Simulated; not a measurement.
# TaTlO3: an energy map of one atom

This session takes TaTlO3 and sets out to map the energy of atom 3 (O) over a plane.

Program: an electronic-structure code. Level of theory: DFT LDA, scalar-relativistic, plane waves, PAW. These are calculated values, not measurements.

### Step 1. The system as given

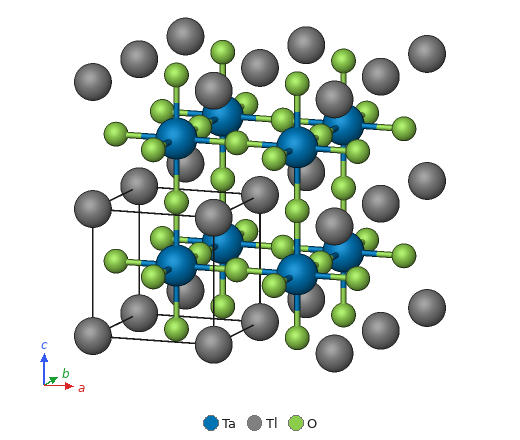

The starting structure, seen slightly off an axis (tantalum blue, thallium grey, oxygen green). 2×2×2 cells are drawn. Atoms on the faces are drawn again on the opposite ones.

Coordinates:

```cif
data_structure
_symmetry_space_group_name_H-M 'Pm-3m'
_symmetry_Int_Tables_number 221
_cell_length_a 4.0828
_cell_length_b 4.0828
_cell_length_c 4.0828
_cell_angle_alpha 90.000
_cell_angle_beta 90.000
_cell_angle_gamma 90.000
_cell_volume 68.06
loop_
_atom_site_label
_atom_site_type_symbol
_atom_site_symmetry_multiplicity
_atom_site_Wyckoff_symbol
_atom_site_fract_x
_atom_site_fract_y
_atom_site_fract_z
_atom_site_occupancy
Ta1 Ta 1 b 0.50000 0.50000 0.50000 1
Tl1 Tl 1 a 0.00000 0.00000 0.00000 1
O1 O 3 c 0.50000 0.50000 0.00000 1
```

Source of the structure: the Materials Project (structure only).

### Step 2. Probe: one point at the start

Contents of input.yaml:

```yaml
crystal:
  lattice:
    - [4.082848, 0.0, 0.0]
    - [0.0, 4.082848, 0.0]
    - [0.0, 0.0, 4.082848]
  atoms:
    - { symbol: Ta, position: [0.5, 0.5, 0.5] }
    - { symbol: Tl, position: [0.0, 0.0, 0.0] }
    - { symbol: O, position: [0.5, 0.5, 0.0] }
    - { symbol: O, position: [0.5, 0.0, 0.5] }
    - { symbol: O, position: [0.0, 0.5, 0.5] }
basis:
  ecutwfc: 420
kpoints:
  mp_grid: { grid: [4, 4, 4] }
hamiltonian:
  xc: lda
scf:
  occupations: { method: gaussian, width: 0.1 }
output:
  forces: true
  stress: true
  eigenvalues: true
```

The run is started by

```bash
$ dft run input.yaml --threads 1 --pin off --max-ram 1228MiB --backend cpu --events-out ev --progress --plain --runs-dir out
```

The program printed, shortened:

```text
[...]
SCF converged after 7 iterations
Free energy (F): -22498.401370 eV
[...]
E sigma→0 (E₀):  -22498.401370 eV
Entropy (-TS):   -0.000000 eV (-0.000 meV/atom)
Fermi energy:    10.939614 eV
[...]
--- Forces (eV/Å), atoms counted from 1 ---
  atom   1  Ta     0.00000000    -0.00000000    -0.00000000
  atom   2  Tl     0.00000000     0.00000000    -0.00000000
  atom   3  O      0.00000000    -0.00000000     0.00000000
  atom   4  O      0.00000000    -0.00000000     0.00000000
  atom   5  O      0.00000000    -0.00000000    -0.00000000
[...]
--- Stress (GPa, compression-positive) ---
      -11.545539       0.000000       0.000000
        0.000000     -11.545539       0.000000
        0.000000       0.000000     -11.545539
  P = ⅓ Tr σ = -11.5455 GPa (-115.455 kbar)
--- Band table (eV; the first three rows and the last of 10) ---
  k-point 0: bands = ["-58.5657", "-25.0024", "-25.0024", "-25.0024", "-7.9504", "-7.0832", "-7.0832", "1.1081", "1.1081", "1.1485", "1.1485", "1.1485", "6.3291", "6.3291", "6.3291", "6.6639", "8.2043", "8.2043", "8.2043", "8.3919", "8.3919", "8.3919", "11.2944", "11.2944", "11.2944", [...]
[...]
```

Run time: 0.94 s. Hardware: 1 thread of an x86-64 CPU, shared host; peak memory 0.37 GiB.

The cell is taken as given, not relaxed at this level.

### Step 3. The reference: the undisturbed cell on the scan's mesh

Edit input.yaml of step 2 so:

```diff
@@ -14,3 +14,3 @@
 kpoints:
-  mp_grid: { grid: [4, 4, 4] }
+  mp_grid: { grid: [8, 8, 8] }
 hamiltonian:
@@ -18,3 +18,3 @@
 scf:
-  occupations: { method: gaussian, width: 0.1 }
+  occupations: { method: gaussian, width: 0.05 }
 output:
```

The run is started by

```bash
$ dft run input.yaml --threads 1 --pin off --max-ram 1228MiB --backend cpu --events-out ev --progress --plain --runs-dir out
```

The program printed, shortened:

```text
Warning: RAYON_NUM_THREADS=1 ignored (pool sized by the plan → 1); use --threads N
[...]
Pseudopotentials: kind: paw
Pseudopotential: Ta, paw, valence charge 13, recommended cutoff 420 eV (normal), Ta.paw
Pseudopotential: Tl, paw, valence charge 13, recommended cutoff 420 eV (normal), Tl.paw
Pseudopotential: O, paw, valence charge 6, recommended cutoff 420 eV (normal), O.paw
Functional definition: SPW92
[...]
Crystal: 5 atoms, lattice volume = 68.060 Å³
Basis set: ecut = 420 eV, 1357 PW (Γ)
Bands: 27, of which v1, the nominal top of the filled ones, is band 22 counted from 1 (21 counted from 0)
Symmetry: 48 space group operations
Space group: Pm-3m (ITA 221), of the structure as read, at distance tolerance 4.1e-5 Å
k-points: 35 of 512
[...]
SCF iter   1: F=—  HF=-22498.487167 eV  |F-HF|=—  |Δ(HF+E_count)|=         —  Δρ=1.87e-2  dr2=2.25e-1  ethr=1.77e-3  ⟨swp⟩=5.9  Hψ=4236  notcnv=0
[...]
SCF iter   7: F=-22498.430938 eV  HF=-22498.430938 eV  |F-HF|=6.73e-10  |Δ(HF+E_count)|=   4.07e-8  Δρ=2.33e-6  dr2=2.72e-9  ethr=2.27e-10  ⟨swp⟩=8.9  Hψ=3840  notcnv=0
[...]
SCF converged after 7 iterations
Free energy (F): -22498.430938 eV
[...]
E sigma→0 (E₀):  -22498.430938 eV
Fermi energy:    10.947323 eV
[...]
--- Forces (eV/Å), atoms counted from 1 ---
  atom   1  Ta     0.00000000     0.00000000     0.00000000
  atom   2  Tl     0.00000000     0.00000000     0.00000000
  atom   3  O     -0.00000000     0.00000000    -0.00000000
  atom   4  O     -0.00000000    -0.00000000    -0.00000000
  atom   5  O      0.00000000     0.00000000     0.00000000
[...]
--- Stress (GPa, compression-positive) ---
      -11.618209       0.000000       0.000000
       -0.000000     -11.618209       0.000000
        0.000000       0.000000     -11.618209
  P = ⅓ Tr σ = -11.6182 GPa (-116.182 kbar)
--- Band table (eV; the first three rows and the last of 35) ---
[... band rows left out ...]
[...]
```

Run time: 2.4 s. Hardware: 1 thread of an x86-64 CPU, shared host; peak memory 0.41 GiB.

The reference gives a free energy of -22498.4309 eV, pressure -11.62 GPa, largest force 0.000 eV/Å and gap on the mesh 0.67 eV.

### Step 4. The scan: an energy map of one atom

Atom 3 (O) is moved by p along (0.707, 0.707, 0.000) and q along (0.000, 0.000, 1.000) (Å), all else fixed; its images in the other cells move with it. Points alike by symmetry are run once.

### Step 5. p = -0.600, q = -0.600

Edit input.yaml of step 3 so:

```diff
@@ -8,3 +8,3 @@
     - { symbol: Tl, position: [0.0, 0.0, 0.0] }
-    - { symbol: O, position: [0.5, 0.5, 0.0] }
+    - { symbol: O, position: [0.3960862445, 0.3960862445, -0.1469562423] }
     - { symbol: O, position: [0.5, 0.0, 0.5] }
```

The run is started by

```bash
$ dft run input.yaml --threads 1 --pin off --max-ram 1228MiB --backend cpu --events-out ev --progress --plain --runs-dir out
```

The program printed, shortened:

```text
Warning: RAYON_NUM_THREADS=1 ignored (pool sized by the plan → 1); use --threads N
[...]
Pseudopotentials: kind: paw
Pseudopotential: Ta, paw, valence charge 13, recommended cutoff 420 eV (normal), Ta.paw
Pseudopotential: Tl, paw, valence charge 13, recommended cutoff 420 eV (normal), Tl.paw
Pseudopotential: O, paw, valence charge 6, recommended cutoff 420 eV (normal), O.paw
Functional definition: SPW92
[...]
Crystal: 5 atoms, lattice volume = 68.060 Å³
Basis set: ecut = 420 eV, 1357 PW (Γ)
Bands: 27, of which v1, the nominal top of the filled ones, is band 22 counted from 1 (21 counted from 0)
Symmetry: 2 space group operations
Space group: Cm (ITA 8), of the structure as read, at distance tolerance 4.1e-5 Å
k-points: 150 of 512 (time reversal used)
[...]
SCF iter   1: F=—  HF=-22495.127135 eV  |F-HF|=—  |Δ(HF+E_count)|=         —  Δρ=1.90e-2  dr2=2.31e-1  ethr=1.77e-3  ⟨swp⟩=6.0  Hψ=18395  notcnv=0
[...]
SCF iter   7: F=-22495.070446 eV  HF=-22495.070446 eV  |F-HF|=3.61e-9  |Δ(HF+E_count)|=   2.84e-8  Δρ=3.95e-6  dr2=1.36e-8  ethr=2.27e-10  ⟨swp⟩=5.3  Hψ=15959  notcnv=0
[...]
SCF converged after 7 iterations
Free energy (F): -22495.070446 eV
[...]
E sigma→0 (E₀):  -22495.070446 eV
Fermi energy:    11.309531 eV
[...]
--- Forces (eV/Å), atoms counted from 1 ---
  atom   1  Ta     3.28676977     3.28676977   -11.87583773
  atom   2  Tl    -0.59751356    -0.59751356     0.13558411
  atom   3  O     -0.81115261    -0.81115261    15.80035260
  atom   4  O      0.21724696    -2.09535150    -2.03005796
  atom   5  O     -2.09535150     0.21724696    -2.03005796
[...]
--- Stress (GPa, compression-positive) ---
        2.009441       1.382277      -7.371510
        1.382277       2.009441      -7.371510
       -7.371509      -7.371509      51.712193
  P = ⅓ Tr σ = 18.5770 GPa (185.770 kbar)
--- Band table (eV; the first three rows and the last of 150) ---
[... band rows left out ...]
[...]
```

Wall time 13 s (1 thread of an x86-64 CPU, shared host); peak memory 0.58 GiB.

### Step 6. At p = -0.600, q = 0.000

Edit input.yaml of step 5 so:

```diff
@@ -8,3 +8,3 @@
     - { symbol: Tl, position: [0.0, 0.0, 0.0] }
-    - { symbol: O, position: [0.3960862445, 0.3960862445, -0.1469562423] }
+    - { symbol: O, position: [0.3960862445, 0.3960862445, 0.0] }
     - { symbol: O, position: [0.5, 0.0, 0.5] }
```

The run is started by

```bash
$ dft run input.yaml --threads 1 --pin off --max-ram 1228MiB --backend cpu --events-out ev --progress --plain --runs-dir out
```

The program printed, shortened:

```text
[...]
SCF converged after 7 iterations
Free energy (F): -22497.486569 eV
[...]
E sigma→0 (E₀):  -22497.486569 eV
Fermi energy:    11.044358 eV
[...]
--- Forces (eV/Å), atoms counted from 1 ---
  atom   1  Ta    -0.45371317    -0.45371317     0.00000000
  atom   2  Tl    -0.60591270    -0.60591270     0.00000000
  atom   3  O      2.49462794     2.49462794     0.00000000
  atom   4  O     -0.08067098    -1.35433602     0.00000000
  atom   5  O     -1.35433602    -0.08067098     0.00000000
[...]
--- Stress (GPa, compression-positive) ---
      -11.952669      -0.634673       0.000000
       -0.634673     -11.952669       0.000000
        0.000000       0.000000     -13.252497
  P = ⅓ Tr σ = -12.3859 GPa (-123.859 kbar)
--- Band table (eV; the first three rows and the last of 105) ---
  k-point 0: bands = ["-58.6915", "-25.1066", "-25.0922", "-25.0825", "-8.0205", "-7.1034", "-6.7793", "1.1359", "1.1957", "1.2206", "1.2390", "1.2493", "5.7281", "6.0444", "6.4699", "6.6425", "7.9359", "8.1591", "8.1714", "8.1730", "8.3432", "8.6232", "11.2930", "11.3126", "13.0850", [...]
[...]
```

It took 9.4 s on 1 thread of an x86-64 CPU, shared host; peak memory 0.51 GiB.

### Step 7. At p = 0.000, q = -0.600

Edit input.yaml of step 6 so:

```diff
@@ -8,3 +8,3 @@
     - { symbol: Tl, position: [0.0, 0.0, 0.0] }
-    - { symbol: O, position: [0.3960862445, 0.3960862445, 0.0] }
+    - { symbol: O, position: [0.5, 0.5, -0.1469562423] }
     - { symbol: O, position: [0.5, 0.0, 0.5] }
```

The run is started by

```bash
$ dft run input.yaml --threads 1 --pin off --max-ram 1228MiB --backend cpu --events-out ev --progress --plain --runs-dir out
```

The program printed, shortened:

```text
[...]
SCF converged after 7 iterations
Free energy (F): -22493.802156 eV
[...]
E sigma→0 (E₀):  -22493.802156 eV
Fermi energy:    11.462937 eV
[...]
--- Forces (eV/Å), atoms counted from 1 ---
  atom   1  Ta     0.00000000     0.00000000   -28.29890195
  atom   2  Tl    -0.00000000     0.00000000     0.01960434
  atom   3  O      0.00000000     0.00000000    31.03229309
  atom   4  O      0.00000000     0.00000000    -1.37644235
  atom   5  O     -0.00000000     0.00000000    -1.37644235
[...]
--- Stress (GPa, compression-positive) ---
       -1.672938       0.000000       0.000000
        0.000000      -1.672938       0.000000
        0.000000       0.000000     106.072592
  P = ⅓ Tr σ = 34.2422 GPa (342.422 kbar)
--- Band table (eV; the first three rows and the last of 75) ---
  k-point 0: bands = ["-57.2796", "-26.3623", "-23.6445", "-23.6445", "-7.5718", "-6.9011", "-6.5468", "0.6773", "0.6945", "0.7459", "0.7858", "0.7858", "4.3534", "4.3534", "5.9270", "6.9948", "7.3905", "7.3905", "7.4751", "8.6357", "8.8694", "8.8694", "12.1327", "13.7383", "13.7383", "16.2926"]
[...]
```

Run time: 9.1 s. Hardware: 1 thread of an x86-64 CPU, shared host; peak memory 0.48 GiB.

### Step 8. p = -0.600, q = -0.300

Edit input.yaml of step 7 so:

```diff
@@ -8,3 +8,3 @@
     - { symbol: Tl, position: [0.0, 0.0, 0.0] }
-    - { symbol: O, position: [0.5, 0.5, -0.1469562423] }
+    - { symbol: O, position: [0.3960862445, 0.3960862445, -0.0734781212] }
     - { symbol: O, position: [0.5, 0.0, 0.5] }
```

The run is started by

```bash
$ dft run input.yaml --threads 1 --pin off --max-ram 1228MiB --backend cpu --events-out ev --progress --plain --runs-dir out
```

The program printed, shortened:

```text
Warning: RAYON_NUM_THREADS=1 ignored (pool sized by the plan → 1); use --threads N
[...]
Pseudopotentials: kind: paw
Pseudopotential: Ta, paw, valence charge 13, recommended cutoff 420 eV (normal), Ta.paw
Pseudopotential: Tl, paw, valence charge 13, recommended cutoff 420 eV (normal), Tl.paw
Pseudopotential: O, paw, valence charge 6, recommended cutoff 420 eV (normal), O.paw
Functional definition: SPW92
[...]
Crystal: 5 atoms, lattice volume = 68.060 Å³
Basis set: ecut = 420 eV, 1357 PW (Γ)
Bands: 27, of which v1, the nominal top of the filled ones, is band 22 counted from 1 (21 counted from 0)
Symmetry: 2 space group operations
Space group: Cm (ITA 8), of the structure as read, at distance tolerance 4.1e-5 Å
k-points: 150 of 512 (time reversal used)
[...]
SCF iter   1: F=—  HF=-22497.342932 eV  |F-HF|=—  |Δ(HF+E_count)|=         —  Δρ=1.82e-2  dr2=2.08e-1  ethr=1.77e-3  ⟨swp⟩=6.0  Hψ=18628  notcnv=0
[...]
SCF iter   7: F=-22497.292032 eV  HF=-22497.292032 eV  |F-HF|=5.83e-9  |Δ(HF+E_count)|=   4.22e-8  Δρ=3.56e-6  dr2=1.14e-8  ethr=2.27e-10  ⟨swp⟩=5.7  Hψ=15417  notcnv=0
[...]
SCF converged after 7 iterations
Free energy (F): -22497.292032 eV
[...]
E sigma→0 (E₀):  -22497.292032 eV
Fermi energy:    11.050520 eV
[...]
--- Forces (eV/Å), atoms counted from 1 ---
  atom   1  Ta    -0.09302225    -0.09302225     0.22690763
  atom   2  Tl    -0.59603757    -0.59603757    -0.02589375
  atom   3  O      2.28411032     2.28411032     2.15969941
  atom   4  O      0.01318504    -1.60824622    -1.18033501
  atom   5  O     -1.60824622     0.01318504    -1.18033501
[...]
--- Stress (GPa, compression-positive) ---
       -8.958883      -0.717957       2.158207
       -0.717957      -8.958883       2.158207
        2.158207       2.158207       0.266935
  P = ⅓ Tr σ = -5.8836 GPa (-58.836 kbar)
--- Band table (eV; the first three rows and the last of 150) ---
[... band rows left out ...]
[...]
```

Run time: 13 s. Hardware: 1 thread of an x86-64 CPU, shared host; peak memory 0.58 GiB.

(Part 1 of 2 ends here.)
